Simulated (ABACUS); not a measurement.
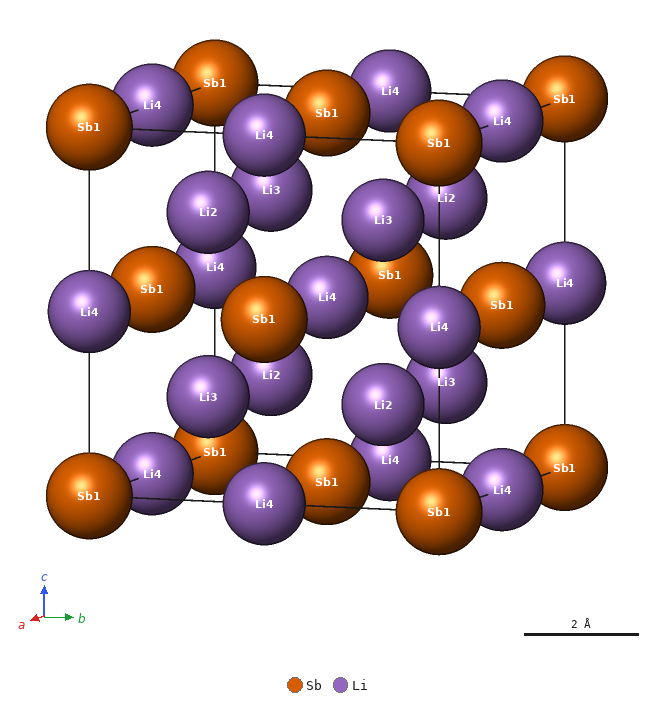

*The input geometry (spheres-only view of the cell 4 times as large as that of the calculation, set on its symmetry axes, seen slightly off an axis; atoms are numbered from 1 in the order of the input). An atom can appear more than once, as a periodic image.*

# Band-structure run of Li$_{3}$Sb (part 1 of 2)

Li$_{3}$Sb (Fm-3m, 4 atoms in the cell), computed with Kohn-Sham DFT of a periodic cell, LDA, GBRV ultrasoft 1.5 LDA, no spin polarisation (ABACUS 3.10.1).

The structure derives from a Materials Project entry. It belongs to a series of runs on one base structure; here: bands on the converged density.

Input:
```
INPUT_PARAMETERS
suffix              Li3Sb
calculation         nscf
basis_type          pw
pseudo_dir          ./
symmetry            -1
dft_functional      pz
ecutwfc             40.0
pseudo_rcut         10
nspin               1
nbands              22
ks_solver           dav
smearing_method     fd
smearing_sigma      0.00367493
scf_thr             1e-08
scf_nmax            100
mixing_type         broyden
mixing_beta         0.7
ecutrho             320.0
init_chg            file
pw_diag_thr         1e-07
out_band            1
kpar                4
```

File STRU:
```
ATOMIC_SPECIES
Sb 121.7600 sb_lda_v1.4.uspp.F.UPF
Li 6.9400 li_lda_v1.4.uspp.F.UPF

LATTICE_CONSTANT
1.8897261246

LATTICE_VECTORS
0.0000000000 3.2724613356 3.2724613356
3.2724613356 0.0000000000 3.2724613356
3.2724613356 3.2724613356 0.0000000000

ATOMIC_POSITIONS
Direct

Sb
0.0
1
0.0000000000 0.0000000000 0.0000000000 1 1 1

Li
0.0
3
0.2500000000 0.2500000000 0.2500000000 1 1 1
0.7500000000 0.7500000000 0.7500000000 1 1 1
0.5000000000 0.5000000000 0.5000000000 1 1 1
```

File KPT:
```
K_POINTS
12
Line
0.00000000 0.00000000 0.00000000 10 // G
0.50000000 0.00000000 0.50000000 10 // X
0.50000000 0.25000000 0.75000000 10 // W
0.37500000 0.37500000 0.75000000 10 // K
0.00000000 0.00000000 0.00000000 10 // G
0.50000000 0.50000000 0.50000000 10 // L
0.62500000 0.25000000 0.62500000 10 // U
0.50000000 0.25000000 0.75000000 10 // W
0.50000000 0.50000000 0.50000000 10 // L
0.37500000 0.37500000 0.75000000 1 // K
0.62500000 0.25000000 0.62500000 10 // U
0.50000000 0.00000000 0.50000000 1 // X
```

Run on 4 threads of Intel Xeon (Granite Rapids), 64 GiB of memory available, shared host.

Run as:
```bash
OMP_NUM_THREADS=1 mpirun -np 4 abacus > log
```

The program's output:
```
ABACUS v3.10.1

               Atomic-orbital Based Ab-initio Computation at UStc

 ------------------------------------------------------------------------------------

 READING GENERAL INFORMATION
                           global_out_dir = OUT.Li3Sb/
                           global_in_card = INPUT
                               pseudo_dir = ./
                              orbital_dir =
                                    DSIZE = 4
                                    GSIZE = 1

 READING UNITCELL INFORMATION
                                    ntype = 2
                  lattice constant (Bohr) = 1.88973
              lattice constant (Angstrom) = 1

 READING ATOM TYPE 1
                               atom label = Sb
                      L=0, number of zeta = 1
                      L=1, number of zeta = 1
                      L=2, number of zeta = 1
             number of atom for this type = 1

 READING ATOM TYPE 2
                               atom label = Li
                      L=0, number of zeta = 1
                      L=1, number of zeta = 1
                      L=2, number of zeta = 1
             number of atom for this type = 3

                        TOTAL ATOM NUMBER = 4
DIRECT COORDINATES
    atom                   x                   y                   z     mag                  vx                  vy                  vz
taud_Sb1            0.0000000000        0.0000000000        0.0000000000  0.0000        0.0000000000        0.0000000000        0.0000000000
taud_Li1            0.2500000000        0.2500000000        0.2500000000  0.0000        0.0000000000        0.0000000000        0.0000000000
taud_Li2            0.7500000000        0.7500000000        0.7500000000  0.0000        0.0000000000        0.0000000000        0.0000000000
taud_Li3            0.5000000000        0.5000000000        0.5000000000  0.0000        0.0000000000        0.0000000000        0.0000000000

                          Volume (Bohr^3) = 472.988
                             Volume (A^3) = 70.0895

 Lattice vectors: (Cartesian coordinate: in unit of a_0)
                   +0            +3.27246            +3.27246
             +3.27246                  +0            +3.27246
             +3.27246            +3.27246                  +0
 Reciprocal vectors: (Cartesian coordinate: in unit of 2 pi/a_0)
             -0.15279            +0.15279            +0.15279
             +0.15279            -0.15279            +0.15279
             +0.15279            +0.15279            -0.15279
 The esolver type has been set to : ksdft_pw

                PAO radial cut off (Bohr) = 10

 Read in pseudopotential file is sb_lda_v1.4.uspp.F.UPF
                     pseudopotential type = US
          exchange-correlation functional = PZ
                 nonlocal core correction = 1
                        valence electrons = 15
                                     lmax = 2
                           number of zeta = 3
                     number of projectors = 6
                           L of projector = 0
                           L of projector = 0
                           L of projector = 1
                           L of projector = 1
                           L of projector = 2
                           L of projector = 2
                PAO radial cut off (Bohr) = 10

 Read in pseudopotential file is li_lda_v1.4.uspp.F.UPF
                     pseudopotential type = US
          exchange-correlation functional = PZ
                 nonlocal core correction = 0
                        valence electrons = 3
                                     lmax = 1
                           number of zeta = 3
                     number of projectors = 5
                           L of projector = 0
                           L of projector = 0
                           L of projector = 0
                           L of projector = 1
                           L of projector = 1
     initial pseudo atomic orbital number = 24

 SETUP THE ELECTRONS NUMBER
            electron number of element Sb = 15
      total electron number of element Sb = 15
            electron number of element Li = 3
      total electron number of element Li = 9
            AUTOSET number of electrons:  = 24
                           occupied bands = 12
                                   NBANDS = 22
                                   NLOCAL = 36

%%%%%%%%%%%%%%%%%%%%%%%%%%%%%%%%%%%%%%%%%%%%%%%%%%%%%%%%%%%%%%%%%%%%%%%%%%%%%%%%%%%%%%%%%%%%%%%%%%%%%%%%%%
 Warning: the number of valence electrons in pseudopotential > 5 for Sb: [Kr] 4d10 5s2 5p3
 Warning: the number of valence electrons in pseudopotential > 1 for Li: [He] 2s1
 Pseudopotentials with additional electrons can yield (more) accurate outcomes, but may be less efficient.
 If you're confident that your chosen pseudopotential is appropriate, you can safely ignore this warning.
%%%%%%%%%%%%%%%%%%%%%%%%%%%%%%%%%%%%%%%%%%%%%%%%%%%%%%%%%%%%%%%%%%%%%%%%%%%%%%%%%%%%%%%%%%%%%%%%%%%%%%%%%%

 SETUP THE PLANE WAVE BASIS
 energy cutoff for charge/potential (unit:Ry) = 160
            fft grid for charge/potential = [ 36, 36, 36 ]
                        fft grid division = [ 1, 1, 1 ]
        big fft grid for charge/potential = [ 50, 50, 50 ]
                                     nbxx = 125000
                                     nrxx = 46656

 SETUP PLANE WAVES FOR CHARGE/POTENTIAL
                    number of plane waves = 16265
                         number of sticks = 847

 PARALLEL PW FOR CHARGE/POTENTIAL
     PROC   COLUMNS(POT)             PW
        1            847          16265
 --------------- sum -------------------
        1            847          16265
                            number of |g| = 209
                                  max |g| = 14.4505
                                  min |g| = 0

 energy cutoff for dense charge/potential (unit:Ry) = 320
      fft grid for dense charge/potential = [ 50, 50, 50 ]
                                     nrxx = 125000

 SETUP PLANE WAVES FOR dense CHARGE/POTENTIAL
                    number of plane waves = 45671
                         number of sticks = 1675

 PARALLEL PW FOR dense CHARGE/POTENTIAL
     PROC   COLUMNS(POT)             PW
        1           1675          45671
 --------------- sum -------------------
        1           1675          45671
                            number of |g| = 416
                                  max |g| = 28.8542
                                  min |g| = 0

----------- Double Check Mixing Parameters Begin ------------
mixing_type: broyden
mixing_beta: 0.7
mixing_gg0: 1
mixing_gg0_min: 0.1
mixing_ndim: 8
----------- Double Check Mixing Parameters End ------------

 SETUP K-POINTS
                                    nspin = 1
                                   nkstot = 102
K-POINTS DIRECT COORDINATES
 KPOINTS    DIRECT_X    DIRECT_Y    DIRECT_Z  WEIGHT
       1  0.00000000  0.00000000  0.00000000  1.0000
       2  0.05000000  0.00000000  0.05000000  1.0000
       3  0.10000000  0.00000000  0.10000000  1.0000
       4  0.15000000  0.00000000  0.15000000  1.0000
       5  0.20000000  0.00000000  0.20000000  1.0000
       6  0.25000000  0.00000000  0.25000000  1.0000
       7  0.30000000  0.00000000  0.30000000  1.0000
       8  0.35000000  0.00000000  0.35000000  1.0000
       9  0.40000000  0.00000000  0.40000000  1.0000
      10  0.45000000  0.00000000  0.45000000  1.0000
      11  0.50000000  0.00000000  0.50000000  1.0000
      12  0.50000000  0.02500000  0.52500000  1.0000
      13  0.50000000  0.05000000  0.55000000  1.0000
      14  0.50000000  0.07500000  0.57500000  1.0000
      15  0.50000000  0.10000000  0.60000000  1.0000
      16  0.50000000  0.12500000  0.62500000  1.0000
      17  0.50000000  0.15000000  0.65000000  1.0000
      18  0.50000000  0.17500000  0.67500000  1.0000
      19  0.50000000  0.20000000  0.70000000  1.0000
      20  0.50000000  0.22500000  0.72500000  1.0000
      21  0.50000000  0.25000000  0.75000000  1.0000
      22  0.48750000  0.26250000  0.75000000  1.0000
      23  0.47500000  0.27500000  0.75000000  1.0000
      24  0.46250000  0.28750000  0.75000000  1.0000
      25  0.45000000  0.30000000  0.75000000  1.0000
      26  0.43750000  0.31250000  0.75000000  1.0000
      27  0.42500000  0.32500000  0.75000000  1.0000
      28  0.41250000  0.33750000  0.75000000  1.0000
      29  0.40000000  0.35000000  0.75000000  1.0000
      30  0.38750000  0.36250000  0.75000000  1.0000
[... 72 further k points ...]

           k-point number in this process = 26
       minimum distributed K point number = 25

[... K-POINTS CARTESIAN COORDINATES: 26 rows ...]

[... K-POINTS DIRECT COORDINATES: 26 rows ...]

 SETUP PLANE WAVES FOR WAVE FUNCTIONS
     energy cutoff for wavefunc (unit:Ry) = 40
              fft grid for wave functions = [ 36, 36, 36 ]
                    number of plane waves = 2685
                         number of sticks = 253

 PARALLEL PW FOR WAVE FUNCTIONS
     PROC   COLUMNS(POT)             PW
        1            253           2685
 --------------- sum -------------------
        1            253           2685

 SETUP NONLOCAL PSEUDOPOTENTIALS IN PLANE WAVE BASIS
 Sb non-local projectors:
 projector 1 L=0
 projector 2 L=0
 projector 3 L=1
 projector 4 L=1
 projector 5 L=2
 projector 6 L=2
 Li non-local projectors:
 projector 1 L=0
 projector 2 L=0
 projector 3 L=0
 projector 4 L=1
 projector 5 L=1
      TOTAL NUMBER OF NONLOCAL PROJECTORS = 45

 Init Non-Local PseudoPotential table :
 Init Non-Local-Pseudopotential done.

                                     npwx = 2044
```

Cost: the ABACUS run behind this (4 atoms in its input, one SCF iteration) took 6.8 s of wall time on 4 MPI ranks of Intel Xeon 6975P-C (Granite Rapids). The machine was shared with other jobs, which can slow a run.
